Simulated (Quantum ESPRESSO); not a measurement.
# ZrO2 (Cubic zirconia): from Born charge to LO-TO splitting

Aim: work out the LO frequency and the static dielectric constant of ZrO2 (Cubic zirconia) from one linear-response run, then check them.

Calculated with Quantum ESPRESSO 7.5; DFT LDA, scalar-relativistic, plane waves, PseudoDojo norm-conserving pseudopotentials.

The database entry behind the starting cell differs from later determinations by our own check (about 0.5 % short), so it need not match the best structure at ambient conditions.

### Step 1. The relaxed structure

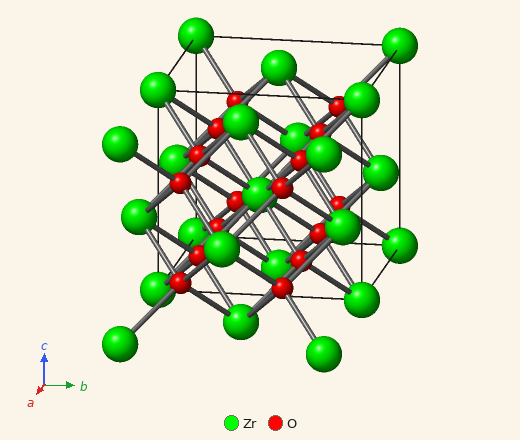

The cell as given, slightly off an axis (zirconium green, oxygen red). 2×1×1 cells are drawn. This picture shows the conventional cell, with its axes. Some periodic images of atoms are drawn too.

This is the cell after its relaxation at this level of theory, not the database cell from which that began.

### Step 2. What the response run gave

A linear-response run on the relaxed cell, with the response to an electric field; only its zone-centre results are used. Cutoff 92 Ry, k mesh 8×8×8.

What it wrote:

```text
[banners, grids, parts of the stress and lines that vanish by symmetry left out]
Program PHONON v.7.5
     Reading xml data from directory:

[...]
Exchange-correlation= PW
                           (   1   4   0   0   0   0   0)
[...]
kinetic-energy cut-off    =      92.0000  Ry
     charge density cut-off    =     368.0000  Ry
     convergence threshold     =      1.0E-18
[...]
Exchange-correlation= PW
                           (   1   4   0   0   0   0   0)
[...]
q = (   0.0000000   0.0000000   0.0000000 )
     49 Sym.Ops. (with q -> -q+G )
     G cutoff =  840.3082  (  25605 G-vectors)     FFT grid: ( 45, 45, 45)
     number of k points=    29
[...]
Mode symmetry, O_h (m-3m)  point group:
[...]
Dielectric constant
[...]
End of electric fields calculation
          Dielectric constant in cartesian axis
          (       5.770393257       0.000000000       0.000000000 )
          (       0.000000000       5.770393257      -0.000000000 )
          (       0.000000000      -0.000000000       5.770393257 )
          Effective charges (d Force / dE) in cartesian axis without acoustic sum rule applied (asr)
           atom    1  Zr    Mean Z*:        5.74221
      Ex  (        5.74221       -0.00000        0.00000 )
      Ey  (       -0.00000        5.74221        0.00000 )
      Ez  (        0.00000        0.00000        5.74221 )
           atom    2  O     Mean Z*:       -2.87095
      Ex  (       -2.87095       -0.00000        0.00000 )
      Ey  (        0.00000       -2.87095        0.00000 )
      Ez  (        0.00000        0.00000       -2.87095 )
           atom    3  O     Mean Z*:       -2.87095
      Ex  (       -2.87095        0.00000       -0.00000 )
      Ey  (       -0.00000       -2.87095       -0.00000 )
      Ez  (       -0.00000       -0.00000       -2.87095 )
          Effective charges Sum: Mean:        0.00031
[...]
Effective charges (d Force / dE) in cartesian axis with asr applied:
           atom    1  Zr    Mean Z*:        5.74211
[...]
atom    2  O     Mean Z*:       -2.87105
[...]
atom    3  O     Mean Z*:       -2.87105
[...]
Representation #   1 modes #   1   2   3
[...]
End of self-consistent calculation
     Convergence has been achieved
     Representation #   2 modes #   4   5   6
[...]
End of self-consistent calculation
     Convergence has been achieved
     Representation #   3 modes #   7   8   9
[...]
End of self-consistent calculation
     Convergence has been achieved
[...]
Dielectric constant in cartesian axis
          (       5.770393257       0.000000000       0.000000000 )
          (       0.000000000       5.770393257      -0.000000000 )
          (       0.000000000      -0.000000000       5.770393257 )
          Effective charges (d Force / dE) in cartesian axis without acoustic sum rule applied (asr)
           atom    1  Zr    Mean Z*:        5.74221
      Ex  (        5.74221       -0.00000        0.00000 )
      Ey  (       -0.00000        5.74221        0.00000 )
      Ez  (        0.00000        0.00000        5.74221 )
           atom    2  O     Mean Z*:       -2.87095
      Ex  (       -2.87095       -0.00000        0.00000 )
      Ey  (        0.00000       -2.87095        0.00000 )
      Ez  (        0.00000        0.00000       -2.87095 )
           atom    3  O     Mean Z*:       -2.87095
      Ex  (       -2.87095        0.00000       -0.00000 )
      Ey  (       -0.00000       -2.87095       -0.00000 )
      Ez  (       -0.00000       -0.00000       -2.87095 )
          Effective charges Sum: Mean:        0.00031
[...]
Effective charges (d Force / dE) in cartesian axis with asr applied:
           atom    1  Zr    Mean Z*:        5.74211
[...]
atom    2  O     Mean Z*:       -2.87105
[...]
atom    3  O     Mean Z*:       -2.87105
[...]
q = (    0.000000000   0.000000000   0.000000000 )
[...]
freq (    1) =       0.034616 [THz] =       1.154678 [cm-1]
     freq (    2) =       0.034616 [THz] =       1.154678 [cm-1]
     freq (    3) =       0.034616 [THz] =       1.154678 [cm-1]
     freq (    4) =       7.944274 [THz] =     264.992461 [cm-1]
     freq (    5) =       7.944274 [THz] =     264.992461 [cm-1]
     freq (    6) =       7.944274 [THz] =     264.992461 [cm-1]
     freq (    7) =      17.471812 [THz] =     582.796931 [cm-1]
     freq (    8) =      17.471812 [THz] =     582.796931 [cm-1]
     freq (    9) =      17.471812 [THz] =     582.796931 [cm-1]
[...]
Mode symmetry, O_h (m-3m)  point group:
     freq (   1-   3) =          1.2  [cm-1]   --> T_1u G_15  G_4- I
     freq (   4-   6) =        265.0  [cm-1]   --> T_1u G_15  G_4- I
     freq (   7-   9) =        582.8  [cm-1]   --> T_2g G_25' G_5+ R

   JOB DONE.
```

```
                       quantity   value
             cell volume Ω (Å³)  31.708
                 mass of Zr (u)  91.224
                  mass of O (u)  15.999
     Born charge of Zr, raw (e)   5.742
      Born charge of O, raw (e)  -2.871
                             ε∞   5.770
ω(TO) after the sum rule (cm⁻¹)   265.0
```

### Step 3. The calculation

The charges must sum to zero over the cell; taking off their mean, 0.000 e, leaves Z* = 5.742 e on Zr. In the polar mode Zr moves against the two O, so the reduced mass is μ = 91.22 × 32.00 / 123.22 = 23.689 u.

A longitudinal wave builds up a field that adds to the restoring force: ω(LO)² = ω(TO)² + 4π Z*² / (μ Ω ε∞), in Hartree atomic units. With μ = 43182 electron masses and Ω = 213.98 bohr³ the second term is 7.7711e-06 Ha², or 374326 cm⁻² (1 Ha = 219474.6 cm⁻¹).

So ω(LO) = √(70214 + 374326) = 666.7 cm⁻¹, and by the Lyddane-Sachs-Teller relation ε₀ = ε∞ (ω(LO)/ω(TO))² = 36.53.

### Step 4. Check against the program

The analysis program adds the same non-analytic term to the full matrix, here for q along (1 0 0).

What it wrote:

```text
[banners, grids, parts of the stress and lines that vanish by symmetry left out]
[banner, memory and clock lines left out]
Program DYNMAT v.7.5

     Reading Dynamical Matrix from file g.dyn
     ...Force constants read
     ...epsilon and Z* read

     Polarizability (A^3 units)
     multiply by 0.386081 for Clausius-Mossotti correction
        12.036867    0.000000    0.000000
         0.000000   12.036867   -0.000000
         0.000000   -0.000000   12.036867

     IR activities are in (D/A)^2/amu units

# mode   [cm-1]    [THz]      IR
    1     -0.00   -0.0000    0.0000
    2     -0.00   -0.0000    0.0000
[...]
8    582.79   17.4716    0.0000
    9    666.74   19.9883   32.1120

[end of the log left out, with the tail of the file of modes that dynmat.x writes under the same name]
```

ε₀ comes from the program's run without a direction of q.

```
    quantity  by hand  program
ω(LO) (cm⁻¹)    666.7    666.7
          ε₀    36.53    36.53
```

### Step 5. Summary of results

```yaml
to_mode: 265.0 cm⁻¹
lo_mode: 666.7 cm⁻¹
static_dielectric_constant: 36.53
```

What this shows: The LO mode of ZrO2 (Cubic zirconia) lies at 667 cm⁻¹, 402 cm⁻¹ above the TO mode; the formula meets the program within 0.1 cm⁻¹, as it must for a cubic crystal with one polar mode. ω(LO)² − ω(TO)² goes with Z*²/ε∞: an error of 5 % in ε∞ would move the LO mode by 13.5 cm⁻¹, and semilocal functionals tend to overestimate ε∞. These are harmonic values at zero temperature, at the volume of this functional, for the structure held cubic; stability elsewhere in the zone is no part of this calculation.

Measured cost of this study's runs, whether or not they are used above (LDA, ZrO2, 3 atoms, k-mesh 8×8×8, cutoff 92 Ry), on shared hosts:

| program | run | hardware | runs | wall time |
| --- | --- | --- | --- | --- |
| Quantum ESPRESSO's pw.x | SCF | 4 MPI ranks of Intel Xeon Platinum 8375C at 2.90GHz (Ice Lake) | 1 | 18 s |
| Quantum ESPRESSO's ph.x | phonons by linear response | 4 MPI ranks of Intel Xeon Platinum 8375C at 2.90GHz (Ice Lake) | 1 | 4.3 min |
| Quantum ESPRESSO's dynmat.x | zone-centre modes, IR and Raman | 1 thread of Intel Xeon Platinum 8375C at 2.90GHz (Ice Lake) | 2 | 0.67 to 0.68 s each |

Each time is that of one step. Some steps read the files of earlier runs, which need not all be listed here.

[Host names and launcher messages were left out of these logs when they were recorded.]

[Logs are printed without paths, hosts, clocks, repeated set-up lines and the standing remarks that a program may print on its own settings, such as how far it seeks lower states.]

[Hosts, paths, dates, database ids (printed as entryN), source tags and the programs' standing remarks are cut or masked in the printed files.]
